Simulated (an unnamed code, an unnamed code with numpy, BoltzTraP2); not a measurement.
# Carriers in GaN, part 2 of 2

How do electrons and holes move in GaN? Find the band edges, their curvature and the transport coefficients against doping.

unnamed code; DFT PBEsol, scalar-relativistic, plane waves, PAW.

So far, gap on the ground-state mesh (eV): 1.66 in steps 2, 3 and 5.

## (6) Transport from the interpolated bands

Boltzmann transport with one relaxation time: doping only moves the chemical potential, and τ drops out of the Seebeck and Hall coefficients.

This step: DFT PBEsol, scalar-relativistic, plane waves, PAW (unnamed code with numpy post-processing).

Numbers from this step:

- hole density-of-states mass at 300 K: 2.88 m_e, all valleys
- electron density-of-states mass at 300 K: 0.153 m_e, all valleys; rough where light
- gap used: 1.665 eV

Rigid bands, constant relaxation time; rows that the mesh does not resolve are left out; x, y and z agree. Transport, by row, the first 40 of 44 rows:

| T (K) | doping (cm^-3, + holes) | mu - E_VBM (eV) | S x (uV/K) | sigma/tau x (1/(Ω m s)) | kappa_e/tau x (W/(m K s)) | S² sigma/tau x (W/(m K² s)) | R_H, B along z (cm³/C) | Lorenz number (1e-8 V²/K²) | conductivity mass (m_e) | minority/majority carriers | mean S with tau ~ 1/DOS (uV/K) |
| --- | --- | --- | --- | --- | --- | --- | --- | --- | --- | --- | --- |
| 300 | -1.00e21 | 2.91 | -9.8 | 6.25e19 | 4.60e14 | 6.02e9 | -0.00615 | 2.45 | 0.451 | 1.60e-50 | 0.3 |
| 300 | -3.00e20 | 2.38 | -14.5 | 2.72e19 | 2.00e14 | 5.70e9 | -0.0208 | 2.46 | 0.311 | 4.20e-41 | -0.3 |
| 300 | -1.00e20 | 2.068 | -26.2 | 1.18e19 | 8.66e13 | 8.09e9 | -0.0628 | 2.45 | 0.239 | 2.20e-35 | -8.2 |
| 300 | -3.00e19 | 1.865 | -52.7 | 4.28e18 | 2.97e13 | 1.19e10 | -0.208 | 2.32 | 0.198 | 1.90e-31 | -22.5 |
| 300 | -1.00e18 | 1.66 | -255.9 | 1.72e17 | 9.74e11 | 1.13e10 | -6.24 | 1.88 | 0.164 | 1.60e-26 | -207.5 |
| 300 | -1.00e17 | 1.595 | -449.3 | 1.74e16 | 9.61e10 | 3.51e9 | -62.5 | 1.84 | 0.162 | 2.00e-24 | -401.3 |
| 300 | 1.00e17 | 0.1838 | 835.4 | 3.12e15 | 1.63e10 | 2.18e9 | 64.4 | 1.74 | 0.903 | 2.00e-24 | 793.3 |
| 300 | 1.00e18 | 0.1242 | 637 | 3.12e16 | 1.63e11 | 1.27e10 | 6.44 | 1.74 | 0.903 | 2.00e-26 | 595 |
| 300 | 3.00e18 | 0.0957 | 542.4 | 9.36e16 | 4.88e11 | 2.75e10 | 2.14 | 1.74 | 0.903 | 2.20e-27 | 500.5 |
| 300 | 1.00e19 | 0.0641 | 438.9 | 3.12e17 | 1.63e12 | 6.01e10 | 0.642 | 1.74 | 0.902 | 1.90e-28 | 397.6 |
| 300 | 3.00e19 | 0.0343 | 344.9 | 9.38e17 | 4.94e12 | 1.12e11 | 0.213 | 1.75 | 0.901 | 2.00e-29 | 305 |
| 300 | 1.00e20 | -0.0015 | 243.5 | 3.14e18 | 1.69e13 | 1.86e11 | 0.0627 | 1.8 | 0.898 | 1.50e-30 | 207.4 |
| 300 | 3.00e20 | -0.0431 | 156.3 | 9.38e18 | 5.44e13 | 2.29e11 | 0.0202 | 1.93 | 0.901 | 1.00e-31 | 125.1 |
| 300 | 1.00e21 | -0.1183 | 81.8 | 3.03e19 | 2.00e14 | 2.03e11 | 0.00574 | 2.2 | 0.931 | 1.70e-33 | 56.9 |
| 600 | -3.00e20 | 2.374 | -30 | 2.70e19 | 3.91e14 | 2.43e10 | -0.0208 | 2.41 | 0.313 | 1.40e-20 | -4.1 |
| 600 | -1.00e20 | 2.06 | -52.7 | 1.17e19 | 1.62e14 | 3.24e10 | -0.0628 | 2.32 | 0.241 | 1.80e-17 | -16.5 |
| 600 | -3.00e19 | 1.852 | -100.5 | 4.14e18 | 5.33e13 | 4.18e10 | -0.21 | 2.14 | 0.204 | 3.30e-15 | -49.8 |
| 600 | -1.00e19 | 1.738 | -167.2 | 1.50e18 | 1.79e13 | 4.19e10 | -0.629 | 1.99 | 0.188 | 9.00e-14 | -101.1 |
| 600 | -3.00e18 | 1.653 | -258 | 4.67e17 | 5.31e12 | 3.11e10 | -2.1 | 1.89 | 0.181 | 1.60e-12 | -190.9 |
| 600 | -1.00e18 | 1.589 | -348.6 | 1.58e17 | 1.76e12 | 1.92e10 | -6.29 | 1.86 | 0.179 | 1.60e-11 | -281.9 |
| 600 | -1.00e17 | 1.467 | -545.1 | 1.59e16 | 1.76e11 | 4.71e9 | -62.9 | 1.84 | 0.178 | 1.70e-9 | -478.7 |
| 600 | 1.00e17 | 0.4232 | 918.6 | 3.06e15 | 3.26e10 | 2.58e9 | 59.4 | 1.78 | 0.921 | 1.70e-9 | 877.6 |
| 600 | 1.00e18 | 0.3041 | 720.2 | 3.06e16 | 3.26e11 | 1.59e10 | 5.94 | 1.78 | 0.921 | 1.70e-11 | 679.2 |
| 600 | 3.00e18 | 0.2472 | 625.6 | 9.18e16 | 9.78e11 | 3.59e10 | 1.98 | 1.78 | 0.921 | 1.90e-12 | 584.6 |
| 600 | 1.00e19 | 0.1846 | 521.9 | 3.06e17 | 3.26e12 | 8.33e10 | 0.594 | 1.78 | 0.922 | 1.70e-13 | 481 |
| 600 | 3.00e19 | 0.1268 | 427.6 | 9.17e17 | 9.82e12 | 1.68e11 | 0.198 | 1.79 | 0.922 | 1.90e-14 | 386.9 |
| 600 | 1.00e20 | 0.0611 | 325.1 | 3.05e18 | 3.31e13 | 3.23e11 | 0.059 | 1.81 | 0.923 | 1.60e-15 | 285.1 |
| 600 | 3.00e20 | -0.0055 | 234 | 9.11e18 | 1.02e14 | 4.99e11 | 0.0194 | 1.86 | 0.928 | 1.40e-16 | 195.6 |
| 600 | 1.00e21 | -0.1011 | 143.2 | 2.98e19 | 3.57e14 | 6.11e11 | 0.00562 | 2 | 0.946 | 6.80e-18 | 108.9 |
| 900 | -3.00e20 | 2.365 | -45.2 | 2.68e19 | 5.68e14 | 5.46e10 | -0.0209 | 2.36 | 0.316 | 1.30e-13 | -8.2 |
| 900 | -1.00e20 | 2.046 | -78.2 | 1.14e19 | 2.27e14 | 6.97e10 | -0.0632 | 2.21 | 0.247 | 2.30e-11 | -29.3 |
| 900 | -3.00e19 | 1.828 | -140.5 | 3.97e18 | 7.25e13 | 7.84e10 | -0.211 | 2.03 | 0.213 | 1.30e-9 | -78.5 |
| 900 | -1.00e19 | 1.697 | -217.3 | 1.41e18 | 2.44e13 | 6.67e10 | -0.634 | 1.92 | 0.2 | 2.10e-8 | -146.6 |
| 900 | -3.00e18 | 1.586 | -313.6 | 4.35e17 | 7.30e12 | 4.28e10 | -2.11 | 1.86 | 0.194 | 2.90e-7 | -241 |
| 900 | -1.00e18 | 1.496 | -406 | 1.46e17 | 2.43e12 | 2.41e10 | -6.34 | 1.85 | 0.193 | 2.80e-6 | -333 |
| 900 | -1.00e17 | 1.315 | -603.2 | 1.47e16 | 2.47e11 | 5.35e9 | -63.4 | 1.87 | 0.192 | 2.90e-4 | -530.3 |
| 900 | 1.00e17 | 0.6827 | 966.7 | 2.99e15 | 6.82e10 | 2.79e9 | 56.4 | 2.54 | 0.943 | 2.90e-4 | 694.1 |
| 900 | 1.00e18 | 0.5041 | 771.5 | 2.98e16 | 4.85e11 | 1.78e10 | 5.7 | 1.81 | 0.945 | 2.90e-6 | 725.9 |
| 900 | 3.00e18 | 0.4188 | 676.9 | 8.95e16 | 1.45e12 | 4.10e10 | 1.9 | 1.8 | 0.945 | 3.20e-7 | 633.4 |
| 900 | 1.00e19 | 0.3251 | 573.2 | 2.98e17 | 4.84e12 | 9.80e10 | 0.57 | 1.8 | 0.945 | 2.90e-8 | 530 |

Mean of the diagonal. The Seebeck coefficient by p-type doping:

| p-type doping (cm^-3) | 300 K (μV/K) | 600 K (μV/K) | 900 K (μV/K) |
| --- | --- | --- | --- |
| 1.0e17 | 835 | 919 | 967 |
| 1.0e18 | 637 | 720 | 772 |
| 3.0e18 | 542 | 626 | 677 |
| 1.0e19 | 439 | 522 | 573 |
| 3.0e19 | 345 | 428 | 479 |
| 1.0e20 | 244 | 325 | 376 |
| 3.0e20 | 156 | 234 | 283 |
| 1.0e21 | 81.8 | 143 | 187 |

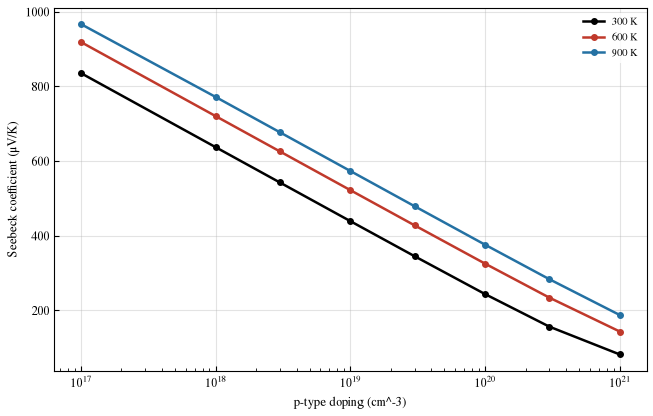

Seebeck coefficient, plotted against p-type doping.

Table of density of states by energy, zero at the valence-band maximum; read off at these points:

| energy (eV) | density of states (states/eV/cell) |
| --- | --- |
| -1.50 | 1.34 |
| -1.10 | 1.43 |
| -1.00 | 1.41 |
| -0.50 | 0.614 |
| 0.00 | 0.02 |
| 0.50 | 0 |
| 1.00 | 0 |
| 1.50 | 0 |
| 2.00 | 0.004 |
| 2.50 | 0.026 |
| 3.00 | 0.057 |

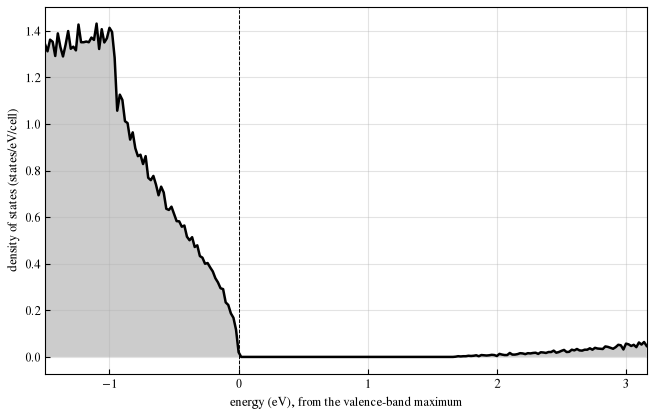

Density of states against energy.

Settings: bands on 24×24×24 points, 2526 star functions (5 a point), sums on 120×120×120; no shift of the gap.

The thermal density-of-states mass of electrons, 0.15 mₑ, agrees with 0.15 mₑ from the curvature and the valley count.

## (7) BoltzTraP2

BoltzTraP2 reads the same dense bands, as an independent check.

This step: DFT PBEsol, scalar-relativistic, plane waves, PAW; rigid bands, constant relaxation time (BoltzTraP2 26.3.1).

Launch:

```console
$ btp2 -vv -n 4 interpolate -m 8 -e -0.2 -E 0.2 boltztrap.boltztrap
$ btp2 -vv -n 4 integrate interpolation.bt2 300:1000:300
```

Numbers of over 12 decimals in the logs are rounded to 6 here.

The program printed:

```text
[... loader messages cut ...]
INFO    │ successfully loaded a VASP calculation
INFO    │ Fermi energy: 0.380055
INFO    │ Number of independent second-order linear response tensors: 1
INFO    │ Nvalence (before BANDANA) = 18.0
INFO    │ BANDANA output
INFO    │ 6 0.088200 0.349467 True
INFO    │ 7 0.187996 0.349467 True
INFO    │ 8 0.213713 0.349467 True
INFO    │ 9 0.410641 0.598349 True
INFO    │ Nvalence (after BANDANA chops off low and high lying bands) = 6.0
INFO    │ there are 413 irreducible k points in the input
INFO    │ 3304 irreducible k points have been requested
INFO    │ 48 unique rotations
INFO    │ 158592 total k points in the sphere
INFO    │ 3742 irreducible k points have been generated
INFO    │ the interpolation took 2.84 s
INFO    │ about to save the results to <dir>
INFO    │ saving the results took 0.241 s
INFO    │ successfully loaded a BT2 calculation
INFO    │ Fermi energy: 0.380055
INFO    │ sucessfully loaded interpolation.bt2
INFO    │ rebuilding the bands took 2.97 s
INFO    │ computing the DOS took 1.26 s
INFO    │ smoothing the DOS took 0.000667 s
INFO    │ Temperatures: [300. 600. 900.]
INFO    │ Fermi level from DFT: 0.380055
INFO    │ Refined Fermi level: 0.380191
INFO    │ Intrinsic chemical potential for each T: [0.38019089 0.38019089 0.38019089]
INFO    │ Chemical potentials: [0.11465472 0.11512932 0.11560391 0.11607851 0.11655311 0.1170277
INFO    │  ...
INFO    │ computing the FD moments took 0.318 s
INFO    │ trace output file: interpolation.trace
INFO    │ conductivity/seebeck output file: interpolation.condtens
INFO    │ Hall coefficient output file: interpolation.halltens
INFO    │ JSON output file: interpolation.btj
```

Run time: 12 s. Hardware: 4 threads of Intel Xeon Platinum 8488C (Sapphire Rapids), shared host; peak memory 0.79 GiB.

Resolved: 1.6 or more steps of the interpolation mesh to the thermal or Fermi wavevector, and some 400 points in the thermal shell; interpolated between the rows of .condtens and .halltens to the stated doping; x, y and z agree. Transport, by row:

| T (K) | doping (cm^-3, + holes) | mu - E_VBM (eV) | S x (uV/K) | sigma/tau x (1/(Ω m s)) | kappa_e/tau x (W/(m K s)) | R_H xyz, B along z (cm³/C) | resolved by the mesh |
| --- | --- | --- | --- | --- | --- | --- | --- |
| 300 | -1.00e21 | 2.91 | -2.9 | 6.32e19 | 4.59e14 | -0.00611 | yes |
| 300 | -3.00e20 | 2.381 | -13.4 | 2.66e19 | 2.08e14 | -0.0213 | yes |
| 300 | -1.00e20 | 2.067 | -19.4 | 1.24e19 | 7.99e13 | -0.0601 | no |
| 300 | -3.00e19 | 1.868 | -51.9 | 4.22e18 | 3.12e13 | -0.211 | no |
| 300 | -1.00e19 | 1.763 | -88.9 | 1.51e18 | 1.08e13 | -0.658 | no |
| 300 | -1.00e18 | 1.661 | -254.7 | 1.79e17 | 9.32e11 | -5.98 | no |
| 300 | 1.00e18 | 0.1237 | 638.2 | 3.16e16 | 1.61e11 | 6.52 | yes |
| 300 | 1.00e19 | 0.0636 | 440.1 | 3.16e17 | 1.62e12 | 0.651 | yes |
| 300 | 3.00e19 | 0.0338 | 345.9 | 9.51e17 | 4.92e12 | 0.216 | yes |
| 300 | 1.00e20 | -0.0021 | 244.1 | 3.18e18 | 1.69e13 | 0.0638 | yes |
| 300 | 3.00e20 | -0.0435 | 156.1 | 9.51e18 | 5.43e13 | 0.0205 | yes |
| 300 | 1.00e21 | -0.1182 | 82 | 3.03e19 | 2.01e14 | 0.00567 | yes |
| 600 | -1.00e21 | 2.906 | -17.8 | 6.27e19 | 9.12e14 | -0.00613 | yes |
| 600 | -3.00e20 | 2.376 | -30.3 | 2.70e19 | 3.90e14 | -0.0208 | yes |
| 600 | -1.00e20 | 2.06 | -51.8 | 1.17e19 | 1.62e14 | -0.0626 | yes |
| 600 | -3.00e19 | 1.854 | -102.9 | 4.16e18 | 5.32e13 | -0.208 | no |
| 600 | -1.00e19 | 1.739 | -167.3 | 1.48e18 | 1.83e13 | -0.637 | no |
| 600 | -1.00e18 | 1.59 | -346.6 | 1.58e17 | 1.79e12 | -6.28 | no |
| 600 | 1.00e18 | 0.3038 | 719.8 | 3.08e16 | 3.23e11 | 5.99 | yes |
| 600 | 1.00e19 | 0.1844 | 521.7 | 3.08e17 | 3.25e12 | 0.599 | yes |
| 600 | 3.00e19 | 0.1266 | 427.3 | 9.23e17 | 9.80e12 | 0.199 | yes |
| 600 | 1.00e20 | 0.0609 | 324.8 | 3.07e18 | 3.30e13 | 0.0594 | yes |
| 600 | 3.00e20 | -0.0056 | 233.6 | 9.15e18 | 1.02e14 | 0.0195 | yes |
| 600 | 1.00e21 | -0.1009 | 142.8 | 2.98e19 | 3.57e14 | 0.00561 | yes |
| 900 | -1.00e21 | 2.898 | -28 | 6.23e19 | 1.38e15 | -0.00616 | yes |
| 900 | -3.00e20 | 2.366 | -45.6 | 2.67e19 | 5.69e14 | -0.021 | yes |
| 900 | -1.00e20 | 2.046 | -77.5 | 1.14e19 | 2.27e14 | -0.063 | yes |
| 900 | -3.00e19 | 1.829 | -141.7 | 3.99e18 | 7.21e13 | -0.21 | no |
| 900 | -1.00e19 | 1.698 | -218.1 | 1.41e18 | 2.45e13 | -0.635 | yes |
| 900 | -1.00e18 | 1.497 | -405.8 | 1.46e17 | 2.46e12 | -6.34 | yes |
| 900 | 1.00e18 | 0.504 | 770.9 | 2.99e16 | 4.80e11 | 5.72 | yes |
| 900 | 1.00e19 | 0.3251 | 572.8 | 2.99e17 | 4.83e12 | 0.572 | yes |
| 900 | 3.00e19 | 0.239 | 478.4 | 8.97e17 | 1.45e13 | 0.19 | yes |
| 900 | 1.00e20 | 0.1429 | 375.4 | 2.98e18 | 4.87e13 | 0.0569 | yes |
| 900 | 3.00e20 | 0.0497 | 283 | 8.91e18 | 1.48e14 | 0.0188 | yes |
| 900 | 1.00e21 | -0.0712 | 187.1 | 2.92e19 | 5.10e14 | 0.0055 | yes |

Where its mesh resolves the carriers it lies within 7 µV/K of the own sums, in the mean over directions.

## (8) Transport again, with the gap or the interpolation changed

Another number of star functions tests whether the interpolation has settled.

This step: DFT PBEsol, scalar-relativistic, plane waves, PAW (unnamed code with numpy post-processing).

Numbers from this step:

| Item | Value |
| --- | --- |
| hole density-of-states mass at 300 K | 2.89 m_e, all valleys |
| electron density-of-states mass at 300 K | 0.155 m_e, all valleys; rough where light |

Mean of the diagonal. Seebeck coefficient against n-type doping:

| n-type doping (cm^-3) | 300 K (μV/K) | 600 K (μV/K) | 900 K (μV/K) |
| --- | --- | --- | --- |
| 1.0e17 | - | -545 | -603 |
| 1.0e18 | - | -349 | -406 |
| 3.0e18 | - | -258 | -313 |
| 1.0e19 | - | - | -217 |
| 3.0e19 | - | -99.9 | -140 |
| 1.0e20 | -26.2 | -52.7 | -78.1 |
| 3.0e20 | -16.1 | -29.9 | -45.2 |
| 1.0e21 | -7.3 | - | - |

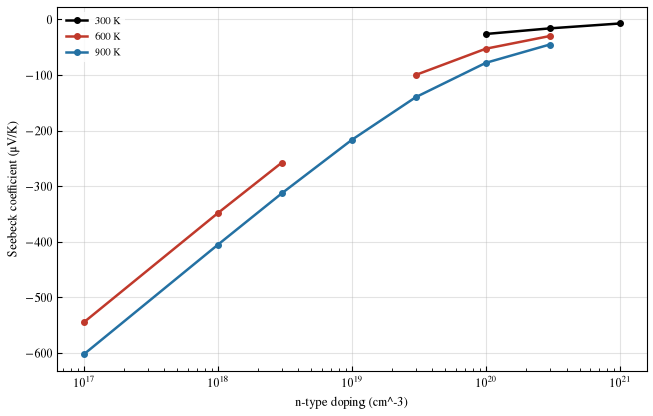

Seebeck coefficient, plotted against n-type doping.

Mean of the diagonal. The Seebeck coefficient by p-type doping:

| p-type doping (cm^-3) | 300 K (μV/K) | 600 K (μV/K) | 900 K (μV/K) |
| --- | --- | --- | --- |
| 1.0e17 | 835 | 918 | 966 |
| 1.0e18 | 636 | 720 | 771 |
| 3.0e18 | 542 | 625 | 676 |
| 1.0e19 | 438 | 521 | 573 |
| 3.0e19 | 344 | 427 | 478 |
| 1.0e20 | 243 | 325 | 375 |
| 3.0e20 | 156 | 234 | 283 |
| 1.0e21 | 81.7 | 143 | 187 |

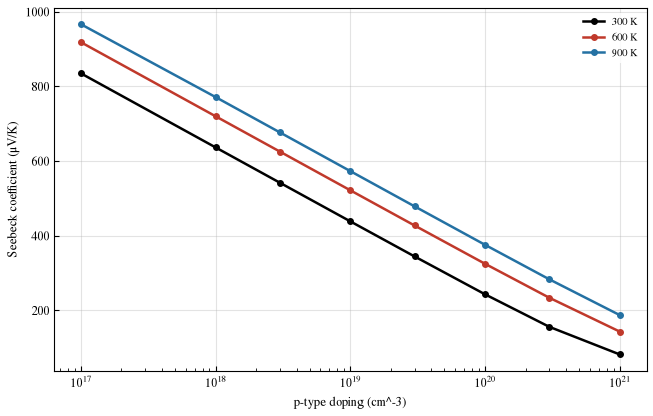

Seebeck coefficient, plotted against p-type doping.

Settings: bands on 24×24×24 points, 1067 star functions (2 a point), sums on 105×105×105; no shift of the gap.

For p-type 1e18 cm⁻³ at 900 K the Seebeck coefficient goes from 772 to 771 µV/K.

## (9) Outcome

```yaml
gap: 1.665 eV, direct
valence_band_maximum: Γ
conduction_band_minimum: Γ
electron_masses_m: 0.151, 0.151, 0.151
hole_masses_along_100_from_the_top_branch_down_m: 0.868, 0.868, 0.155
hole_masses_along_111_from_the_top_branch_down_m: 1.96, 1.96, 0.129
seebeck_coefficient_at_300_k_p_type_1e19_cm_minus3_x_y_z: 439, 439, 439 µV/K
```

What this shows: GaN has a direct gap of 1.66 eV at this level, from Γ to Γ, with conductivity masses of 0.15 mₑ (from the curvature) for electrons and 0.90 mₑ (thermal average) for holes. The conduction valley is nearly isotropic. The valence top is 3-fold degenerate, so holes have several branches whose masses depend on direction. Spin–orbit coupling, left out here, would split a branch off, which lowers the hole density of states and the p-type Seebeck coefficient. At 1e20 cm⁻³ and 300 K the power factor over τ is larger for holes, by a factor of 23; equal relaxation times are assumed, which favours heavy bands. BoltzTraP2 and the finer own interpolation differ by 0 µV/K in the median over 26 shared points, 7 at most. In a two-band k·p picture mₑ/m* = 1 + E_P/E_g, which gives a Kane energy of 9 eV: the mass scales with the gap, so a level that opens the gap makes the electrons heavier. Between 1e17 and 1e18 cm⁻³ the Seebeck coefficient of holes falls by 198 µV/K, the (k/e) ln 10 = 198 µV/K a decade of a non-degenerate gas. Semilocal functionals usually give gaps that are too small, and light masses that are too light along with them. Spin–orbit coupling is left out, which can shift and split bands of the heavier elements. The cell is held at the given size, where this functional leaves a pressure of -1.1 GPa; gaps, masses and elastic constants belong to that cell.

[Launcher and loader lines and one remark on files are left out of these logs.]

[Logs are printed without paths, hosts, clocks, repeated set-up lines and the standing remarks that a program may print on its own settings, such as how far it seeks lower states.]

[Hosts, paths, dates, database ids (printed as entryN), source tags and the programs' standing remarks are cut or masked in the printed files.]
